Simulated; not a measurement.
# GaH₂+ (triplet): correlated methods under varied settings at distance Ga1–H2 = 3.258 Å

What do other methods and options give for GaH₂+ (triplet) at this geometry, and how long do they take?

Program: an electronic-structure code, Gaussian basis. Level of theory: the settings change from run to run. These are calculated values, not measurements.

24 further runs of the same task are left out: 3 for a known fault of the program, 16 that didn't finish, 5 set aside as unsound or not needed.

### Step 1. What is computed

The geometry derives from a PBE0/def2-TZVP stationary point (not a proven minimum). One bond is set to the value named and the two fragments are kept rigid. No spin-orbit coupling is included. The filled d shell of Ga may be among the frozen orbitals whatever the setting's name suggests; the logs give the count.

3 atoms, charge 1, spin multiplicity 3.

Atoms are counted from 1 here; the program's logs count them from 0.

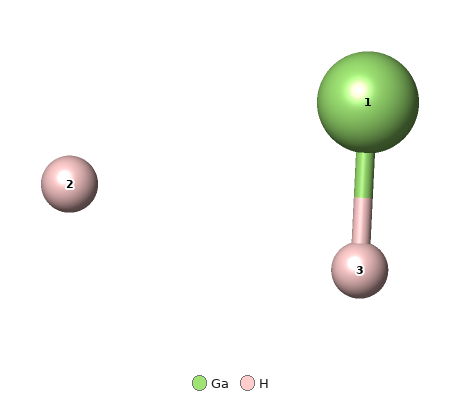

The geometry (gallium green, hydrogen pink); atoms are numbered from 1 in the order of the file.

Geometry (Å):

```xyz
3
GaH2
Ga    0.00000   -0.01229   -0.05716
H     0.00000    1.90079    2.58001
H     0.00000   -1.05054    1.37406
```

### Step 2. CISD/cc-pVTZ

Input file in.yaml:

```yaml
crystal:
  periodic: [false, false, false]
  atoms:
    - {symbol: Ga, position_ang: [0.000000, -0.012291, -0.057162]}
    - {symbol: H, position_ang: [0.000000, 1.900789, 2.580012]}
    - {symbol: H, position_ang: [0.000000, -1.050543, 1.374064]}
basis:
  gaussian: {orbitals: cc-pVTZ}
total_charge: 1
magnetization: {spin_polarized: false, initial_magnetization: 2}
correlation: {active_space: {ras: {orbitals: [1, 2, 54], electrons: 4, max_holes: 2, max_particles: 2}, fixed_orbitals: true}}
accuracy: high
```

Started as:

```
> dft run in.yaml --threads 1 --pin off --events-out ev --progress --plain --max-ram 2393MiB
```

The program printed:

```text
Functional definition: HF
  name "HF"
  cite "Fock, Z. Phys. 61, 126 (1930) doi:10.1007/BF01340294"
  parent pbe
  exchange = exact_x
  correlation = 0
988 factors; integrals over basis functions are off by at most 4.5e-9 eV
mean field evaluation 1: about -52355.5673 eV, gradient 6.6e0 eV
mean field evaluation 2: about -52355.5699 eV, gradient 6.6e0 eV
mean field evaluation 4: about -52356.1864 eV, gradient 6.6e-1 eV
mean field evaluation 8: about -52356.1927 eV, gradient 2.0e-1 eV
mean field evaluation 16: about -52356.1986 eV, gradient 2.1e-5 eV
mean field -52356.19864623 eV, -1924.0548119428 hartree, gradient 7.9e-9 eV, S^2 2.000000; 2 other end points of the search recorded, 0 dependent functions left out
reference -52356.19864623 eV, -1924.0548119428 hartree; 17, 15 occupied and 54, 56 virtual orbitals, 988 factors
state -52357.71316843 eV, -1924.1104696073 hartree
Total energy: -52357.71316843 eV, -1924.1104696073 hartree
```

It took 3.2 s on 1 thread of Intel Xeon Platinum 8259CL at 2.50GHz, shared host.

From the report: 19,935 determinants.

### Step 3. FCI states/def2-SVP

Input file in.yaml:

```yaml
crystal:
  periodic: [false, false, false]
  atoms:
    - {symbol: Ga, position_ang: [0.000000, -0.012291, -0.057162]}
    - {symbol: H, position_ang: [0.000000, 1.900789, 2.580012]}
    - {symbol: H, position_ang: [0.000000, -1.050543, 1.374064]}
basis:
  gaussian: {orbitals: def2-SVP}
total_charge: 1
magnetization: {spin_polarized: false, initial_magnetization: 2}
correlation: {active_space: {window: {electrons: 4, orbitals: 28}, states: [{multiplicity: 3, weights: [1, 1, 1, 1]}], fixed_orbitals: true}}
```

Launched as before.

The program printed:

```text
Functional definition: HF
  name "HF"
  cite "Fock, Z. Phys. 61, 126 (1930) doi:10.1007/BF01340294"
  parent pbe
  exchange = exact_x
  correlation = 0
651 factors; integrals over basis functions are off by at most 1.8e-7 eV
mean field evaluation 1: about -52347.7703 eV, gradient 6.2e0 eV
mean field evaluation 2: about -52347.7754 eV, gradient 6.2e0 eV
mean field evaluation 4: about -52348.3161 eV, gradient 5.6e-1 eV
mean field evaluation 8: about -52348.3212 eV, gradient 2.6e-1 eV
mean field evaluation 16: about -52348.3288 eV, gradient 6.6e-7 eV
mean field -52348.32876189 eV, -1923.7655990280 hartree, gradient 6.6e-7 eV, S^2 2.000000; 2 other end points of the search recorded, 0 dependent functions left out
reference -52348.32876189 eV, -1923.7655990280 hartree; 17, 15 occupied and 25, 27 virtual orbitals, 651 factors
state -52349.76277548 eV, -1923.8182980554 hartree
state -52345.91234962 eV, -1923.6767975147 hartree
state -52345.76517130 eV, -1923.6713888112 hartree
state -52345.29248808 eV, -1923.6540180232 hartree
Total energy: -52346.68319612 eV, -1923.7051256011 hartree
```

Wall time 1.6 s (1 thread of Intel Xeon Platinum 8259CL at 2.50GHz, shared host).

### Step 4. MRCISD+Q(relaxed)(8,6)/STO-3G

Input file in.yaml:

```yaml
crystal:
  periodic: [false, false, false]
  atoms:
    - {symbol: Ga, position_ang: [0.000000, -0.012291, -0.057162]}
    - {symbol: H, position_ang: [0.000000, 1.900789, 2.580012]}
    - {symbol: H, position_ang: [0.000000, -1.050543, 1.374064]}
basis:
  gaussian: {orbitals: STO-3G}
total_charge: 1
magnetization: {spin_polarized: false, initial_magnetization: 2}
correlation: {method: fic_mrcisd_q_relaxed, electrons: valence, active_space: {window: {electrons: 8, orbitals: 6}}}
```

The command is unchanged.

The program printed:

```text
Functional definition: HF
  name "HF"
  cite "Fock, Z. Phys. 61, 126 (1930) doi:10.1007/BF01340294"
  parent pbe
  exchange = exact_x
  correlation = 0
192 factors; integrals over basis functions are off by at most 7.4e-5 eV
mean field evaluation 1: about -51744.9663 eV, gradient 6.5e0 eV
mean field evaluation 2: about -51744.9679 eV, gradient 6.5e0 eV
mean field evaluation 4: about -51746.8675 eV, gradient 6.4e0 eV
mean field evaluation 8: about -51746.8678 eV, gradient 6.4e0 eV
mean field evaluation 16: about -51749.0361 eV, gradient 4.1e-7 eV
mean field evaluation 32: about -51748.9170 eV, gradient 1.0e-6 eV
mean field evaluation 64: about -51748.9786 eV, gradient 3.3e-1 eV
mean field evaluation 96: about -51748.6311 eV, gradient 2.4e-3 eV
mean field evaluation 128: about -51749.0028 eV, gradient 1.1e0 eV
mean field -51749.03610831 eV, -1901.7420002240 hartree, gradient 5.1e-7 eV, S^2 2.000000; 15 other end points of the search recorded, 0 dependent functions left out
reference -51749.03610831 eV, -1901.7420002240 hartree; 17, 15 occupied and 3, 5 virtual orbitals, 192 factors
state -51749.68054232 eV, -1901.7656827371 hartree
contracted CI cycle   1: correlation 0.00000000 eV, 0.0000000000 hartree, residual 3.28e0 eV
contracted CI cycle   2: correlation -0.65726926 eV, -0.0241541997 hartree, residual 8.98e-1 eV
contracted CI cycle   3: correlation -0.68170506 eV, -0.0250521989 hartree, residual 3.80e-1 eV
contracted CI cycle   4: correlation -0.68705672 eV, -0.0252488688 hartree, residual 1.80e-1 eV
contracted CI cycle   5: correlation -0.68837247 eV, -0.0252972218 hartree, residual 1.09e-1 eV
contracted CI cycle   6: correlation -0.68894143 eV, -0.0253181304 hartree, residual 9.05e-2 eV
contracted CI cycle   7: correlation -0.68944474 eV, -0.0253366269 hartree, residual 9.44e-2 eV
contracted CI cycle   8: correlation -0.68984550 eV, -0.0253513546 hartree, residual 8.22e-2 eV
contracted CI cycle   9: correlation -0.69002612 eV, -0.0253579923 hartree, residual 5.73e-2 eV
contracted CI cycle  10: correlation -0.69011980 eV, -0.0253614350 hartree, residual 3.15e-2 eV
contracted CI cycle  11: correlation -0.69014356 eV, -0.0253623081 hartree, residual 1.82e-2 eV
contracted CI cycle  12: correlation -0.69015588 eV, -0.0253627606 hartree, residual 1.45e-2 eV
contracted CI cycle  13: correlation -0.69016769 eV, -0.0253631948 hartree, residual 1.33e-2 eV
contracted CI cycle  14: correlation -0.69017429 eV, -0.0253634374 hartree, residual 8.06e-3 eV
contracted CI cycle  15: correlation -0.69017605 eV, -0.0253635020 hartree, residual 3.95e-3 eV
contracted CI cycle  16: correlation -0.69017659 eV, -0.0253635217 hartree, residual 2.78e-3 eV
contracted CI cycle  17: correlation -0.69017694 eV, -0.0253635348 hartree, residual 1.88e-3 eV
contracted CI cycle  18: correlation -0.69017709 eV, -0.0253635401 hartree, residual 1.25e-3 eV
state -51749.68054232 eV, -1901.7656827371 hartree; corrected -51750.40499050 eV, -1901.7923057166 hartree
state -51749.40807732 eV, -1901.7556698327 hartree
contracted CI cycle   1: correlation 0.00000000 eV, 0.0000000000 hartree, residual 4.60e0 eV
contracted CI cycle   2: correlation -0.89275799 eV, -0.0328082510 hartree, residual 1.04e0 eV
contracted CI cycle   3: correlation -0.93278171 eV, -0.0342790957 hartree, residual 3.89e-1 eV
contracted CI cycle   4: correlation -0.93852738 eV, -0.0344902449 hartree, residual 1.96e-1 eV
contracted CI cycle   5: correlation -0.94042381 eV, -0.0345599377 hartree, residual 1.04e-1 eV
contracted CI cycle   6: correlation -0.94086711 eV, -0.0345762285 hartree, residual 6.65e-2 eV
contracted CI cycle   7: correlation -0.94113275 eV, -0.0345859905 hartree, residual 4.77e-2 eV
contracted CI cycle   8: correlation -0.94125949 eV, -0.0345906481 hartree, residual 3.88e-2 eV
contracted CI cycle   9: correlation -0.94136776 eV, -0.0345946271 hartree, residual 3.29e-2 eV
contracted CI cycle  10: correlation -0.94142307 eV, -0.0345966599 hartree, residual 1.94e-2 eV
contracted CI cycle  11: correlation -0.94144113 eV, -0.0345973236 hartree, residual 1.02e-2 eV
contracted CI cycle  12: correlation -0.94144558 eV, -0.0345974868 hartree, residual 6.74e-3 eV
contracted CI cycle  13: correlation -0.94144848 eV, -0.0345975937 hartree, residual 5.08e-3 eV
contracted CI cycle  14: correlation -0.94144977 eV, -0.0345976408 hartree, residual 3.13e-3 eV
contracted CI cycle  15: correlation -0.94145013 eV, -0.0345976543 hartree, residual 1.47e-3 eV
state -51749.40807732 eV, -1901.7556698327 hartree; corrected -51750.39556193 eV, -1901.7919592231 hartree
state -51749.68054232 eV, -1901.7656827371 hartree; corrected -51750.40499050 eV, -1901.7923057166 hartree
1 active orbitals were swapped for others, from the solution at -51749.40780365 eV, -1901.7556597758 hartree to that at -51749.68026675 eV, -1901.7656726101 hartree; typed "places" are swapped only where nearly empty or full, and so, without "given_window_search", are "orbital_numbers", "shells" and a window whose orbitals a file names under [Active]
WARN: 1 active orbitals are nearly empty or full. The corrections depend on them more than the energy does, and are more stable in an active space without them
Total energy: -51750.40499050 eV, -1901.7923057166 hartree
```

Wall time 4.5 s (1 thread of Intel Xeon Platinum 8259CL at 2.50GHz, shared host).

From the report: 225 determinants; active occupations 2.00, 2.00, 1.95, 1.00, 1.00, 0.05. The report marks this result as in doubt.

### Step 5. BCCD(T) on ROHF/def2-SVP

Input file in.yaml:

```yaml
crystal:
  periodic: [false, false, false]
  atoms:
    - {symbol: Ga, position_ang: [0.000000, -0.012291, -0.057162]}
    - {symbol: H, position_ang: [0.000000, 1.900789, 2.580012]}
    - {symbol: H, position_ang: [0.000000, -1.050543, 1.374064]}
basis:
  gaussian: {orbitals: def2-SVP}
total_charge: 1
magnetization: {spin_polarized: false, initial_magnetization: 2}
hamiltonian: {pseudopotentials: {relativity: none}}
correlation: {method: bccd_t, electrons: outside_noble_gas, diis_vectors: 2}
scf: {lower_state_search: off}
output: {forces: true}
```

The command is unchanged.

The program printed:

```text
Functional definition: HF
  name "HF"
  cite "Fock, Z. Phys. 61, 126 (1930) doi:10.1007/BF01340294"
  parent pbe
  exchange = exact_x
  correlation = 0
these checks for a lower state are left out or cut short: starts, cluster_reference, orbital_swaps, neighbouring_geometries, increment
422 factors; integrals over basis functions are off by at most 1.2e-3 eV
mean field evaluation 1: about -52347.7722 eV, gradient 6.2e0 eV
mean field evaluation 2: about -52347.7752 eV, gradient 6.2e0 eV
mean field evaluation 4: about -52348.3162 eV, gradient 5.6e-1 eV
mean field evaluation 8: about -52348.3212 eV, gradient 2.6e-1 eV
mean field evaluation 16: about -52348.3287 eV, gradient 5.9e-7 eV
mean field -52348.32873081 eV, -1923.7655978855 hartree, gradient 5.9e-7 eV, S^2 2.000000; 0 other end points of the search recorded, 0 dependent functions left out
14 core orbitals not correlated: weight in the atoms' cores, before any rotation towards them, 0.999 or more for the frozen orbitals, at most 0.000 for the correlated occupied ones
reference -52348.32873081 eV, -1923.7655978855 hartree; 3, 1 occupied and 25, 27 virtual orbitals, 422 factors
second order -0.89084884 eV of doubles, -0.11591482 eV of singles
cycle   1  -1.27412423 eV  change   -2.6e-1 eV  update   5.3e-2
cycle   2  -1.40045460 eV  change   -1.3e-1 eV  update   2.8e-2
cycle   3  -1.41519367 eV  change   -1.5e-2 eV  update   1.3e-2
cycle   4  -1.41926650 eV  change   -4.1e-3 eV  update   5.0e-3
cycle   5  -1.41705623 eV  change    2.2e-3 eV  update   1.9e-3
cycle   6  -1.41661534 eV  change    4.4e-4 eV  update   6.0e-4
cycle   7  -1.41637288 eV  change    2.4e-4 eV  update   2.7e-4
cycle   8  -1.41632452 eV  change    4.8e-5 eV  update   7.5e-5
cycle   9  -1.41629566 eV  change    2.9e-5 eV  update   2.7e-5
cycle  10  -1.41628192 eV  change    1.4e-5 eV  update   1.3e-5
cycle  11  -1.41627824 eV  change    3.7e-6 eV  update   6.8e-6
cycle  12  -1.41627867 eV  change   -4.3e-7 eV  update   4.2e-6
cycle  13  -1.41627973 eV  change   -1.1e-6 eV  update   2.0e-6
cycle  14  -1.41628042 eV  change   -6.9e-7 eV  update   8.3e-7
cycle  15  -1.41628096 eV  change   -5.4e-7 eV  update   4.7e-7
perturbative correction -0.01336181 eV, -0.0004910373 hartree
the calculation of the forces begins
Total energy: -52349.75837357 eV, -1923.8181362881 hartree
Atom 0 at     0.000000    -0.012291    -0.057162 Å, force    -0.000000    -0.315099     0.496169 eV/Å
Atom 1 at     0.000000     1.900789     2.580012 Å, force     0.000000    -0.006310    -0.024322 eV/Å
Atom 2 at     0.000000    -1.050543     1.374064 Å, force    -0.000000     0.321410    -0.471846 eV/Å
Dipole moment:     0.000000    -0.041142    -0.015376 e Å
Checks for a lower state left out: starts, cluster_reference, orbital_swaps, neighbouring_geometries, increment
```

Wall time 1.8 s (1 thread of Intel Xeon Platinum 8259CL at 2.50GHz, shared host).

From the report: correlation -1.4296 eV; largest double amplitude 0.10.

### Step 6. CASCI(4,7)/cc-pVDZ

Input file in.yaml:

```yaml
crystal:
  periodic: [false, false, false]
  atoms:
    - {symbol: Ga, position_ang: [0.000000, -0.012291, -0.057162]}
    - {symbol: H, position_ang: [0.000000, 1.900789, 2.580012]}
    - {symbol: H, position_ang: [0.000000, -1.050543, 1.374064]}
basis:
  gaussian: {orbitals: cc-pVDZ}
total_charge: 1
magnetization: {spin_polarized: false, initial_magnetization: 2}
correlation: {active_space: {window: {electrons: 4, orbitals: 7}, fixed_orbitals: true}}
accuracy: high
scf: {lower_state_search: full}
```

Launched as before.

The program printed:

```text
Functional definition: HF
  name "HF"
  cite "Fock, Z. Phys. 61, 126 (1930) doi:10.1007/BF01340294"
  parent pbe
  exchange = exact_x
  correlation = 0
704 factors; integrals over basis functions are off by at most 4.4e-9 eV
mean field evaluation 1: about -52353.6869 eV, gradient 5.7e0 eV
mean field evaluation 2: about -52353.6937 eV, gradient 5.6e0 eV
mean field evaluation 4: about -52354.2291 eV, gradient 5.8e-1 eV
mean field evaluation 8: about -52354.2346 eV, gradient 2.2e-1 eV
mean field evaluation 16: about -52354.2405 eV, gradient 4.7e-8 eV
mean field evaluation 32: about -52340.3150 eV, gradient 2.8e1 eV
mean field evaluation 64: about -52354.2405 eV, gradient 3.1e-6 eV
mean field evaluation 96: about -52354.2405 eV, gradient 7.8e-6 eV
mean field -52354.24045323 eV, -1923.9828496773 hartree, gradient 4.7e-8 eV, S^2 2.000000; 6 other end points of the search recorded, 0 dependent functions left out
reference -52354.24045323 eV, -1923.9828496773 hartree; 17, 15 occupied and 20, 22 virtual orbitals, 704 factors
state -52354.77642809 eV, -1924.0025463903 hartree
Total energy: -52354.77642809 eV, -1924.0025463903 hartree
```

Run time: 1.5 s. Hardware: 1 thread of Intel Xeon Platinum 8259CL at 2.50GHz, shared host.

From the report: 261 determinants; active occupations 1.96, 1.00, 0.99, 0.02, 0.01, 0.01, 0.00.

### Step 7. CISDT/def2-SVPD

Input file in.yaml:

```yaml
crystal:
  periodic: [false, false, false]
  atoms:
    - {symbol: Ga, position_ang: [0.000000, -0.012291, -0.057162]}
    - {symbol: H, position_ang: [0.000000, 1.900789, 2.580012]}
    - {symbol: H, position_ang: [0.000000, -1.050543, 1.374064]}
basis:
  gaussian: {orbitals: def2-SVPD}
total_charge: 1
magnetization: {spin_polarized: false, initial_magnetization: 2}
hamiltonian: {pseudopotentials: {relativity: none}}
correlation: {active_space: {ras: {orbitals: [1, 2, 37], electrons: 4, max_holes: 3, max_particles: 3}, fixed_orbitals: true}}
output: {forces: true}
```

The command is unchanged.

The program printed:

```text
Functional definition: HF
  name "HF"
  cite "Fock, Z. Phys. 61, 126 (1930) doi:10.1007/BF01340294"
  parent pbe
  exchange = exact_x
  correlation = 0
519 factors; integrals over basis functions are off by at most 1.1e-3 eV
mean field evaluation 1: about -52347.7923 eV, gradient 6.2e0 eV
mean field evaluation 2: about -52347.7928 eV, gradient 6.2e0 eV
mean field evaluation 4: about -52348.3619 eV, gradient 5.8e-1 eV
mean field evaluation 8: about -52348.3682 eV, gradient 2.9e-1 eV
mean field evaluation 16: about -52348.3777 eV, gradient 9.2e-7 eV
mean field -52348.37767455 eV, -1923.7673965348 hartree, gradient 9.2e-7 eV, S^2 2.000000; 0 other end points of the search recorded, 0 dependent functions left out
reference -52348.37767455 eV, -1923.7673965348 hartree; 17, 15 occupied and 37, 39 virtual orbitals, 519 factors
state -52349.84441088 eV, -1923.8212981008 hartree
the calculation of the forces begins
Total energy: -52349.84441088 eV, -1923.8212981008 hartree
Atom 0 at     0.000000    -0.012291    -0.057162 Å, force     0.000000    -0.288345     0.496271 eV/Å
Atom 1 at     0.000000     1.900789     2.580012 Å, force     0.000000    -0.023529    -0.044367 eV/Å
Atom 2 at     0.000000    -1.050543     1.374064 Å, force    -0.000000     0.311874    -0.451904 eV/Å
Dipole moment:    -0.000000    -0.022427     0.012781 e Å
```

Run time: 2.7 s. Hardware: 1 thread of Intel Xeon Platinum 8259CL at 2.50GHz, shared host.

From the report: 86,076 determinants.

### Step 8. CCSD(T) on UHF/cc-pVTZ

Input file in.yaml:

```yaml
crystal:
  periodic: [false, false, false]
  atoms:
    - {symbol: Ga, position_ang: [0.000000, -0.012291, -0.057162]}
    - {symbol: H, position_ang: [0.000000, 1.900789, 2.580012]}
    - {symbol: H, position_ang: [0.000000, -1.050543, 1.374064]}
basis:
  gaussian: {orbitals: cc-pVTZ}
total_charge: 1
magnetization: {spin_polarized: true, initial_magnetization: 2}
correlation: {method: ccsd_t, electrons: outside_noble_gas}
scf: {lower_state_search: off}
```

Launched as before.

The program printed:

```text
Functional definition: HF
  name "HF"
  cite "Fock, Z. Phys. 61, 126 (1930) doi:10.1007/BF01340294"
  parent pbe
  exchange = exact_x
  correlation = 0
these checks for a lower state are left out or cut short: stability, starts, cluster_reference, orbital_swaps, neighbouring_geometries, increment
428 factors; integrals over basis functions are off by at most 1.0e-3 eV
mean field evaluation 1: about -52355.7072 eV, gradient 6.6e0 eV
mean field evaluation 2: about -52355.7074 eV, gradient 6.6e0 eV
mean field evaluation 4: about -52356.4731 eV, gradient 1.1e0 eV
mean field evaluation 8: about -52356.4998 eV, gradient 3.7e-3 eV
mean field -52356.49979468 eV, -1924.0658789444 hartree, gradient 2.1e-6 eV, S^2 2.057390; 0 other end points of the search recorded, 0 dependent functions left out
14 core orbitals not correlated: weight in the atoms' cores, before any rotation towards them, 0.999 or more for the frozen orbitals, at most 0.001 for the correlated occupied ones
reference -52356.49979468 eV, -1924.0658789444 hartree; 3, 1 occupied and 54, 56 virtual orbitals, 428 factors
second order -0.84920395 eV of doubles, -0.00000000 eV of singles
cycle   1  -1.05512111 eV  change   -2.1e-1 eV  update   5.2e-2
cycle   2  -1.22067182 eV  change   -1.7e-1 eV  update   2.8e-2
cycle   3  -1.23464134 eV  change   -1.4e-2 eV  update   7.9e-3
cycle   4  -1.23817418 eV  change   -3.5e-3 eV  update   2.0e-3
cycle   5  -1.23848688 eV  change   -3.1e-4 eV  update   7.6e-4
cycle   6  -1.23845950 eV  change    2.7e-5 eV  update   3.3e-4
cycle   7  -1.23859933 eV  change   -1.4e-4 eV  update   1.6e-4
cycle   8  -1.23854083 eV  change    5.8e-5 eV  update   5.5e-5
cycle   9  -1.23853598 eV  change    4.9e-6 eV  update   1.8e-5
cycle  10  -1.23854180 eV  change   -5.8e-6 eV  update   9.1e-6
cycle  11  -1.23854488 eV  change   -3.1e-6 eV  update   5.4e-6
cycle  12  -1.23854240 eV  change    2.5e-6 eV  update   2.4e-6
perturbative correction -0.01440267 eV, -0.0005292885 hartree
Total energy: -52357.75273976 eV, -1924.1119238266 hartree
Checks for a lower state left out: stability, starts, cluster_reference, orbital_swaps, neighbouring_geometries, increment
```

Wall time 1.4 s (1 thread of Intel Xeon Platinum 8259CL at 2.50GHz, shared host).

From the report: ⟨S²⟩ of the determinant 2.057 (pure triplet: 2.00); correlation -1.2529 eV; T1 0.024; largest double amplitude 0.09.

(Continued in part 2 of 2.)
